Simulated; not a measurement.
**H2OF (doublet): correlated methods under varied settings at distance O1–H3 along a hydrogen transfer = 1.026 Å**

Aim: run H2OF (doublet) at one geometry under a spread of methods and options, and see what each costs and gives.

Computed with an electronic-structure code, Gaussian basis. Level: the settings change from run to run.

3 further runs of the same task are left out: 2 that didn't finish, 1 set aside as unsound or not needed.

### 1 The system

The geometry derives from fragments relaxed apart (PBE0/def2-TZVP) and kept rigid, so it is no stationary point. A hydrogen atom is moved between rigid fragments.

4 atoms, charge 0, spin multiplicity 2.

Atoms are counted from 1 here; the program's logs count them from 0.

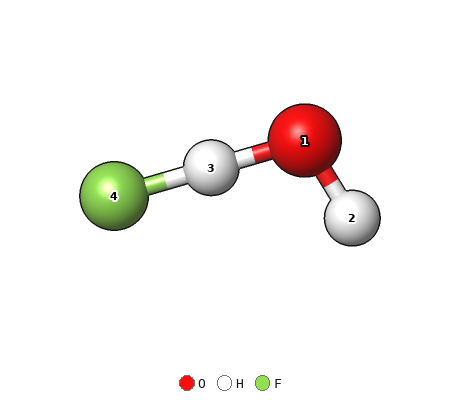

The structure; oxygen red, hydrogen white, fluorine green; atoms are numbered from 1 in the order of the file.

Coordinates:

```xyz
4

O    -1.0949   -0.0252    0.0000
H    -1.3442    0.9013    0.0000
H    -0.0689   -0.0252    0.0000
F     0.9971   -0.0252    0.0000
```

### 2 BCCD on UHF/cc-pVDZ

The input, in.yaml:

```yaml
crystal:
  periodic: [false, false, false]
  atoms:
    - {symbol: O, position_ang: [-1.094933, -0.025232, 0.000000]}
    - {symbol: H, position_ang: [-1.344243, 0.901344, 0.000000]}
    - {symbol: H, position_ang: [-0.068933, -0.025232, 0.000000]}
    - {symbol: F, position_ang: [0.997067, -0.025232, 0.000000]}
basis:
  gaussian: {orbitals: cc-pVDZ}
magnetization: {spin_polarized: true, initial_magnetization: 1}
hamiltonian: {pseudopotentials: {relativity: scalar}}
correlation: {method: bccd, electrons: outside_noble_gas}
accuracy: high
```

Command:

```bash
$ dft run in.yaml --threads 1 --pin off --events-out ev --progress --plain --max-ram 2393MiB
```

Output:

```text
Functional definition: HF
  name "HF"
  cite "Fock, Z. Phys. 61, 126 (1930) doi:10.1007/BF01340294"
  parent pbe
  exchange = exact_x
  correlation = 0
705 factors; integrals over basis functions are off by at most 3.4e-9 eV
mean field evaluation 1: about -4773.2253 eV, gradient 2.2e1 eV
mean field evaluation 2: about -4773.2428 eV, gradient 2.2e1 eV
mean field evaluation 4: about -4775.0012 eV, gradient 2.3e0 eV
mean field evaluation 8: about -4775.0734 eV, gradient 1.3e-1 eV
mean field evaluation 16: about -4775.0737 eV, gradient 1.2e-6 eV
mean field evaluation 32: about -4774.6640 eV, gradient 6.0e0 eV
mean field evaluation 64: about -4774.8987 eV, gradient 6.1e-1 eV
mean field evaluation 96: about -4773.8848 eV, gradient 1.2e0 eV
mean field evaluation 128: about -4774.6457 eV, gradient 2.0e0 eV
mean field evaluation 160: about -4774.8787 eV, gradient 2.1e0 eV
mean field evaluation 192: about -4773.8533 eV, gradient 2.1e-4 eV
mean field evaluation 224: about -4774.9391 eV, gradient 2.5e-1 eV
mean field evaluation 256: about -4774.6298 eV, gradient 2.6e0 eV
mean field evaluation 288: about -4774.7866 eV, gradient 1.7e0 eV
mean field -4775.07366019 eV, -175.4807203509 hartree, gradient 4.1e-8 eV, S^2 0.755336; 9 other end points of the search recorded, 0 dependent functions left out
determinant -4775.07366019 eV, -175.4807203509 hartree, with singles and doubles -4785.34551517 eV, -175.8582040588 hartree
determinant -4774.94215932 eV, -175.4758877831 hartree, with singles and doubles -4785.65105233 eV, -175.8694323425 hartree
determinant -4773.85332334 eV, -175.4358737986 hartree, with singles and doubles -4783.58999327 eV, -175.7936898189 hartree
determinant -4773.75976325 eV, -175.4324355288 hartree, with singles and doubles -4783.83956109 eV, -175.8028612672 hartree
determinant -4775.07366019 eV, -175.4807203509 hartree, with singles and doubles -4785.37179638 eV, -175.8591698755 hartree
determinant -4774.94215932 eV, -175.4758877831 hartree, with singles and doubles -4785.65218272 eV, -175.8694738833 hartree
2 core orbitals not correlated: weight in the atoms' cores, before any rotation towards them, 1.000 or more for the frozen orbitals, at most 0.000 for the correlated occupied ones
reference -4774.94215932 eV, -175.4758877831 hartree; 8, 7 occupied and 28, 29 virtual orbitals, 705 factors
second order -10.21400094 eV of doubles, -0.00000000 eV of singles
cycle   1  -10.68848701 eV  change    2.2e-2 eV  update   3.8e-3
cycle   2  -10.69284896 eV  change   -4.4e-3 eV  update   1.0e-3
cycle   3  -10.69235002 eV  change    5.0e-4 eV  update   5.7e-4
cycle   4  -10.69217559 eV  change    1.7e-4 eV  update   2.3e-4
cycle   5  -10.69234557 eV  change   -1.7e-4 eV  update   1.7e-4
cycle   6  -10.69239951 eV  change   -5.4e-5 eV  update   1.1e-4
cycle   7  -10.69234271 eV  change    5.7e-5 eV  update   5.9e-5
cycle   8  -10.69233168 eV  change    1.1e-5 eV  update   3.2e-5
cycle   9  -10.69232623 eV  change    5.5e-6 eV  update   2.4e-5
cycle  10  -10.69232367 eV  change    2.6e-6 eV  update   1.7e-5
cycle  11  -10.69233398 eV  change   -1.0e-5 eV  update   9.6e-6
cycle  12  -10.69232955 eV  change    4.4e-6 eV  update   4.2e-6
cycle  13  -10.69233009 eV  change   -5.5e-7 eV  update   1.9e-6
cycle  14  -10.69232921 eV  change    8.8e-7 eV  update   7.8e-7
cycle  15  -10.69232934 eV  change   -1.2e-7 eV  update   3.4e-7
cycle  16  -10.69232938 eV  change   -4.8e-8 eV  update   1.3e-7
cycle  17  -10.69232934 eV  change    4.9e-8 eV  update   6.7e-8
cycle  18  -10.69232935 eV  change   -1.8e-8 eV  update   2.6e-8
cycle  19  -10.69232936 eV  change   -1.2e-8 eV  update   1.6e-8
cycle  20  -10.69232917 eV  change    1.9e-7 eV  update   6.3e-8
cycle  21  -10.69232917 eV  change   -2.2e-9 eV  update   1.8e-8
cycle  22  -10.69232917 eV  change    1.8e-9 eV  update   5.6e-9
cycle  23  -10.69232917 eV  change   -1.0e-9 eV  update   2.0e-9
cycle  24  -10.69232917 eV  change  -8.0e-10 eV  update  6.6e-10
Total energy: -4785.63448850 eV, -175.8688236327 hartree
Relativity: scalar
```

Wall time 8.5 s (1 thread of Intel Xeon Platinum 8488C, shared host).

From the report: ⟨S²⟩ of the determinant 0.785 (pure doublet: 0.75); correlation -10.6923 eV; largest double amplitude 0.06.

### 3 CISD/6-31G*

The input, in.yaml:

```yaml
crystal:
  periodic: [false, false, false]
  atoms:
    - {symbol: O, position_ang: [-1.094933, -0.025232, 0.000000]}
    - {symbol: H, position_ang: [-1.344243, 0.901344, 0.000000]}
    - {symbol: H, position_ang: [-0.068933, -0.025232, 0.000000]}
    - {symbol: F, position_ang: [0.997067, -0.025232, 0.000000]}
basis:
  gaussian: {orbitals: "6-31G*"}
magnetization: {spin_polarized: false, initial_magnetization: 1}
hamiltonian: {pseudopotentials: {relativity: scalar}}
correlation: {active_space: {ras: {orbitals: [7, 1, 24], electrons: 15, max_holes: 2, max_particles: 2}, fixed_orbitals: true}}
output: {forces: true}
```

Launched as before.

Output:

```text
Functional definition: HF
  name "HF"
  cite "Fock, Z. Phys. 61, 126 (1930) doi:10.1007/BF01340294"
  parent pbe
  exchange = exact_x
  correlation = 0
314 factors; integrals over basis functions are off by at most 6.7e-4 eV
mean field evaluation 1: about -4772.3249 eV, gradient 3.2e1 eV
mean field evaluation 2: about -4772.3285 eV, gradient 3.2e1 eV
mean field evaluation 4: about -4773.2991 eV, gradient 2.1e1 eV
mean field evaluation 8: about -4774.1098 eV, gradient 6.2e-1 eV
mean field evaluation 16: about -4769.1720 eV, gradient 4.7e1 eV
mean field evaluation 32: about -4773.7824 eV, gradient 4.6e0 eV
mean field -4774.11089325 eV, -175.4453393183 hartree, gradient 3.8e-6 eV, S^2 0.750000; 7 other end points of the search recorded, 0 dependent functions left out
reference -4774.11089325 eV, -175.4453393183 hartree; 10, 9 occupied and 24, 25 virtual orbitals, 314 factors
state -4782.88213208 eV, -175.7676763999 hartree
the calculation of the forces begins
Total energy: -4782.88213208 eV, -175.7676763999 hartree
Relativity: scalar
Atom 0 at    -1.094933    -0.025232     0.000000 Å, force    -7.516226    -0.874509    -0.000000 eV/Å
Atom 1 at    -1.344243     0.901344     0.000000 Å, force    -0.475780     1.182380     0.000000 eV/Å
Atom 2 at    -0.068933    -0.025232     0.000000 Å, force     7.091560    -0.467167     0.000000 eV/Å
Atom 3 at     0.997067    -0.025232     0.000000 Å, force     0.900446     0.159296    -0.000000 eV/Å
Dipole moment:    -0.980142     0.408236    -0.000000 e Å
```

Wall time 7 s (1 thread of Intel Xeon Platinum 8488C, shared host).

From the report: 39,914 determinants.

### 4 MRCISD+Q(relaxed)(7,6)/6-31G

The input, in.yaml:

```yaml
crystal:
  periodic: [false, false, false]
  atoms:
    - {symbol: O, position_ang: [-1.094933, -0.025232, 0.000000]}
    - {symbol: H, position_ang: [-1.344243, 0.901344, 0.000000]}
    - {symbol: H, position_ang: [-0.068933, -0.025232, 0.000000]}
    - {symbol: F, position_ang: [0.997067, -0.025232, 0.000000]}
basis:
  gaussian: {orbitals: 6-31G, fitting: {mean_field: def2-universal-jkfit}}
magnetization: {spin_polarized: false, initial_magnetization: 1}
correlation: {method: fic_mrcisd_q_relaxed, electrons: outside_noble_gas, active_space: {window: {electrons: 7, orbitals: 6}, states: [{multiplicity: 2, weights: [1, 1]}, {multiplicity: 4, weights: [1]}]}}
accuracy: high
scf: {lower_state_search: off}
```

Launched as before.

Output:

```text
Functional definition: HF
  name "HF"
  cite "Fock, Z. Phys. 61, 126 (1930) doi:10.1007/BF01340294"
  parent pbe
  exchange = exact_x
  correlation = 0
these checks for a lower state are left out or cut short: stability, starts, cluster_reference, orbital_swaps, neighbouring_geometries, increment
190 factors; integrals over basis functions are off by at most 2.1e-2 eV
mean field evaluation 1: about -4767.8306 eV, gradient 3.1e1 eV
mean field evaluation 2: about -4759.8054 eV, gradient 7.1e1 eV
mean field evaluation 4: about -4769.2678 eV, gradient 1.3e1 eV
mean field evaluation 8: about -4769.5721 eV, gradient 2.2e-1 eV
mean field -4769.57266760 eV, -175.2785626018 hartree, gradient 5.5e-9 eV, S^2 0.750000; 0 other end points of the search recorded, 0 dependent functions left out
reference -4769.57266760 eV, -175.2785626018 hartree; 10, 9 occupied and 12, 13 virtual orbitals, 190 factors
state -4770.59974159 eV, -175.3163068750 hartree
state -4770.00144413 eV, -175.2943198487 hartree
contracted CI cycle   1: correlation -0.00000000 eV, -0.0000000000 hartree, residual 2.45e1 eV
contracted CI cycle   2: correlation -5.18348499 eV, -0.1904895599 hartree, residual 4.80e0 eV
contracted CI cycle   3: correlation -5.42245710 eV, -0.1992716230 hartree, residual 2.13e0 eV
contracted CI cycle   4: correlation -5.47324509 eV, -0.2011380470 hartree, residual 7.24e-1 eV
contracted CI cycle   5: correlation -5.47978141 eV, -0.2013782523 hartree, residual 2.66e-1 eV
contracted CI cycle   6: correlation -5.48089200 eV, -0.2014190658 hartree, residual 1.24e-1 eV
contracted CI cycle   7: correlation -5.48113027 eV, -0.2014278223 hartree, residual 6.83e-2 eV
contracted CI cycle   8: correlation -5.48120506 eV, -0.2014305707 hartree, residual 3.71e-2 eV
contracted CI cycle   9: correlation -5.48122948 eV, -0.2014314679 hartree, residual 2.05e-2 eV
contracted CI cycle  10: correlation -5.48123713 eV, -0.2014317492 hartree, residual 1.01e-2 eV
contracted CI cycle  11: correlation -5.48123892 eV, -0.2014318150 hartree, residual 4.92e-3 eV
contracted CI cycle  12: correlation -5.48123942 eV, -0.2014318332 hartree, residual 2.85e-3 eV
contracted CI cycle  13: correlation -5.48123959 eV, -0.2014318395 hartree, residual 1.71e-3 eV
contracted CI cycle  14: correlation -5.48123963 eV, -0.2014318411 hartree, residual 8.65e-4 eV
contracted CI cycle  15: correlation -5.48123964 eV, -0.2014318414 hartree, residual 3.80e-4 eV
contracted CI cycle  16: correlation -5.48123964 eV, -0.2014318415 hartree, residual 1.31e-4 eV
contracted CI cycle  17: correlation -5.48123964 eV, -0.2014318415 hartree, residual 4.35e-5 eV
contracted CI cycle  18: correlation -5.48123964 eV, -0.2014318415 hartree, residual 1.64e-5 eV
contracted CI cycle  19: correlation -5.48123964 eV, -0.2014318415 hartree, residual 5.59e-6 eV
state -4770.59974159 eV, -175.3163068750 hartree; corrected -4776.39298724 eV, -175.5292047256 hartree
contracted CI cycle   1: correlation -0.00000000 eV, -0.0000000000 hartree, residual 2.48e1 eV
contracted CI cycle   2: correlation -5.25219802 eV, -0.1930147171 hartree, residual 4.58e0 eV
contracted CI cycle   3: correlation -5.49430590 eV, -0.2019120177 hartree, residual 1.43e0 eV
contracted CI cycle   4: correlation -5.52021130 eV, -0.2028640234 hartree, residual 5.82e-1 eV
contracted CI cycle   5: correlation -5.52607566 eV, -0.2030795349 hartree, residual 3.60e-1 eV
contracted CI cycle   6: correlation -5.52886365 eV, -0.2031819914 hartree, residual 2.32e-1 eV
contracted CI cycle   7: correlation -5.52973693 eV, -0.2032140839 hartree, residual 1.08e-1 eV
contracted CI cycle   8: correlation -5.52990032 eV, -0.2032200883 hartree, residual 4.56e-2 eV
contracted CI cycle   9: correlation -5.52992765 eV, -0.2032210928 hartree, residual 1.66e-2 eV
contracted CI cycle  10: correlation -5.52993099 eV, -0.2032212156 hartree, residual 5.09e-3 eV
contracted CI cycle  11: correlation -5.52993127 eV, -0.2032212259 hartree, residual 1.65e-3 eV
contracted CI cycle  12: correlation -5.52993130 eV, -0.2032212270 hartree, residual 5.49e-4 eV
contracted CI cycle  13: correlation -5.52993130 eV, -0.2032212271 hartree, residual 1.78e-4 eV
contracted CI cycle  14: correlation -5.52993130 eV, -0.2032212271 hartree, residual 7.48e-5 eV
contracted CI cycle  15: correlation -5.52993130 eV, -0.2032212271 hartree, residual 3.36e-5 eV
contracted CI cycle  16: correlation -5.52993130 eV, -0.2032212271 hartree, residual 1.34e-5 eV
contracted CI cycle  17: correlation -5.52993130 eV, -0.2032212271 hartree, residual 4.70e-6 eV
contracted CI cycle  18: correlation -5.52993130 eV, -0.2032212271 hartree, residual 1.75e-6 eV
contracted CI cycle  19: correlation -5.52993130 eV, -0.2032212271 hartree, residual 1.04e-6 eV
contracted CI cycle  20: correlation -5.52993130 eV, -0.2032212271 hartree, residual 6.19e-7 eV
contracted CI cycle  21: correlation -5.52993130 eV, -0.2032212271 hartree, residual 2.53e-7 eV
contracted CI cycle  22: correlation -5.52993130 eV, -0.2032212271 hartree, residual 8.90e-8 eV
state -4770.00144413 eV, -175.2943198487 hartree; corrected -4775.88851426 eV, -175.5106656856 hartree
state -4761.98721068 eV, -174.9998022015 hartree
contracted CI cycle   1: correlation 0.00000000 eV, 0.0000000000 hartree, residual 2.38e1 eV
contracted CI cycle   2: correlation -4.99216836 eV, -0.1834588035 hartree, residual 4.07e0 eV
contracted CI cycle   3: correlation -5.19438491 eV, -0.1908901246 hartree, residual 1.43e0 eV
contracted CI cycle   4: correlation -5.22043246 eV, -0.1918473545 hartree, residual 4.96e-1 eV
contracted CI cycle   5: correlation -5.22440785 eV, -0.1919934473 hartree, residual 2.27e-1 eV
contracted CI cycle   6: correlation -5.22544968 eV, -0.1920317336 hartree, residual 1.42e-1 eV
contracted CI cycle   7: correlation -5.22583190 eV, -0.1920457800 hartree, residual 8.49e-2 eV
contracted CI cycle   8: correlation -5.22595991 eV, -0.1920504845 hartree, residual 4.36e-2 eV
contracted CI cycle   9: correlation -5.22599893 eV, -0.1920519184 hartree, residual 2.20e-2 eV
contracted CI cycle  10: correlation -5.22600727 eV, -0.1920522248 hartree, residual 9.99e-3 eV
contracted CI cycle  11: correlation -5.22600908 eV, -0.1920522915 hartree, residual 4.90e-3 eV
contracted CI cycle  12: correlation -5.22600955 eV, -0.1920523088 hartree, residual 2.69e-3 eV
contracted CI cycle  13: correlation -5.22600972 eV, -0.1920523148 hartree, residual 1.89e-3 eV
contracted CI cycle  14: correlation -5.22600979 eV, -0.1920523176 hartree, residual 1.22e-3 eV
contracted CI cycle  15: correlation -5.22600982 eV, -0.1920523186 hartree, residual 6.50e-4 eV
contracted CI cycle  16: correlation -5.22600983 eV, -0.1920523189 hartree, residual 3.47e-4 eV
contracted CI cycle  17: correlation -5.22600983 eV, -0.1920523190 hartree, residual 1.51e-4 eV
contracted CI cycle  18: correlation -5.22600983 eV, -0.1920523190 hartree, residual 6.42e-5 eV
contracted CI cycle  19: correlation -5.22600983 eV, -0.1920523190 hartree, residual 3.08e-5 eV
contracted CI cycle  20: correlation -5.22600983 eV, -0.1920523190 hartree, residual 1.16e-5 eV
contracted CI cycle  21: correlation -5.22600983 eV, -0.1920523190 hartree, residual 4.22e-6 eV
state -4761.98721068 eV, -174.9998022015 hartree; corrected -4767.52360512 eV, -175.2032609445 hartree
Total energy: -4773.26836887 eV, -175.4143771186 hartree
Checks for a lower state left out: stability, starts, cluster_reference, orbital_swaps, neighbouring_geometries, increment
```

Wall time 3 s (1 thread of Intel Xeon Platinum 8488C, shared host).

From the report: 150 determinants; active occupations (of the averaged states) 1.98, 1.97, 1.33, 1.33, 0.35, 0.03.

### 5 HF/6-31G

The input, in.yaml:

```yaml
crystal:
  periodic: [false, false, false]
  atoms:
    - {symbol: O, position_ang: [-1.094933, -0.025232, 0.000000]}
    - {symbol: H, position_ang: [-1.344243, 0.901344, 0.000000]}
    - {symbol: H, position_ang: [-0.068933, -0.025232, 0.000000]}
    - {symbol: F, position_ang: [0.997067, -0.025232, 0.000000]}
basis:
  gaussian: {orbitals: 6-31G}
magnetization: {spin_polarized: false, initial_magnetization: 1}
hamiltonian: {xc: hf}
scf: {lower_state_search: light}
output: {forces: true, orbitals: {seedname: orbitals}}
```

Same command.

Output:

```text
Functional definition: HF
  name "HF"
  cite "Fock, Z. Phys. 61, 126 (1930) doi:10.1007/BF01340294"
  parent pbe
  exchange = exact_x
  correlation = 0
214 factors; integrals over basis functions are off by at most 3.2e-4 eV
mean field evaluation 1: about -4767.8268 eV, gradient 3.1e1 eV
mean field evaluation 2: about -4767.8300 eV, gradient 3.1e1 eV
mean field evaluation 4: about -4768.7877 eV, gradient 2.0e1 eV
mean field evaluation 8: about -4769.5723 eV, gradient 3.5e-1 eV
mean field evaluation 16: about -4769.5739 eV, gradient 6.7e-6 eV
mean field evaluation 32: about -4769.2992 eV, gradient 8.5e-1 eV
mean field evaluation 64: about -4767.8679 eV, gradient 1.5e1 eV
mean field -4769.57391421 eV, -175.2786084140 hartree, gradient 7.1e-6 eV, S^2 0.750000; 1 other end points of the search recorded, 0 dependent functions left out
the calculation of the forces begins
reference -4769.57391421 eV, -175.2786084140 hartree; 10, 9 occupied and 12, 13 virtual orbitals, 214 factors
Total energy: -4769.57391421 eV, -175.2786084140 hartree
Atom 0 at    -1.094933    -0.025232     0.000000 Å, force    -7.488282     0.434477    -0.000000 eV/Å
Atom 1 at    -1.344243     0.901344     0.000000 Å, force    -0.814605     0.462063     0.000000 eV/Å
Atom 2 at    -0.068933    -0.025232     0.000000 Å, force     7.010079    -1.159443    -0.000000 eV/Å
Atom 3 at     0.997067    -0.025232     0.000000 Å, force     1.292808     0.262902     0.000000 eV/Å
Dipole moment:    -1.074420     0.483771    -0.000000 e Å
```

Run time: 0.21 s. Hardware: 1 thread of Intel Xeon Platinum 8488C, shared host.

### 6 HF/cc-pVDZ

Edit in.yaml of step 5 so:

```diff
@@ -8,6 +8,5 @@
 basis:
-  gaussian: {orbitals: 6-31G}
+  gaussian: {orbitals: cc-pVDZ}
 magnetization: {spin_polarized: false, initial_magnetization: 1}
 hamiltonian: {xc: hf}
-scf: {lower_state_search: light}
-output: {forces: true, orbitals: {seedname: orbitals}}
+output: {orbitals: {seedname: orbitals}}
```

Same command.

Output:

```text
Functional definition: HF
  name "HF"
  cite "Fock, Z. Phys. 61, 126 (1930) doi:10.1007/BF01340294"
  parent pbe
  exchange = exact_x
  correlation = 0
343 factors; integrals over basis functions are off by at most 1.6e-3 eV
mean field evaluation 1: about -4769.6503 eV, gradient 3.1e1 eV
mean field evaluation 2: about -4769.6665 eV, gradient 3.1e1 eV
mean field evaluation 4: about -4770.6058 eV, gradient 2.1e1 eV
mean field evaluation 8: about -4771.4216 eV, gradient 6.1e-1 eV
mean field evaluation 16: about -4771.4296 eV, gradient 8.3e-5 eV
mean field evaluation 32: about -4771.2949 eV, gradient 6.8e-1 eV
mean field evaluation 64: about -4771.3828 eV, gradient 9.8e-1 eV
mean field evaluation 96: about -4771.0879 eV, gradient 2.5e0 eV
mean field -4771.42963892 eV, -175.3468050390 hartree, gradient 8.4e-6 eV, S^2 0.750000; 3 other end points of the search recorded, 0 dependent functions left out
reference -4771.42963892 eV, -175.3468050390 hartree; 10, 9 occupied and 28, 29 virtual orbitals, 343 factors
Total energy: -4771.42963892 eV, -175.3468050390 hartree
```

Wall time 0.39 s (1 thread of Intel Xeon Platinum 8488C, shared host).

(Part 1 of 2 ends here.)
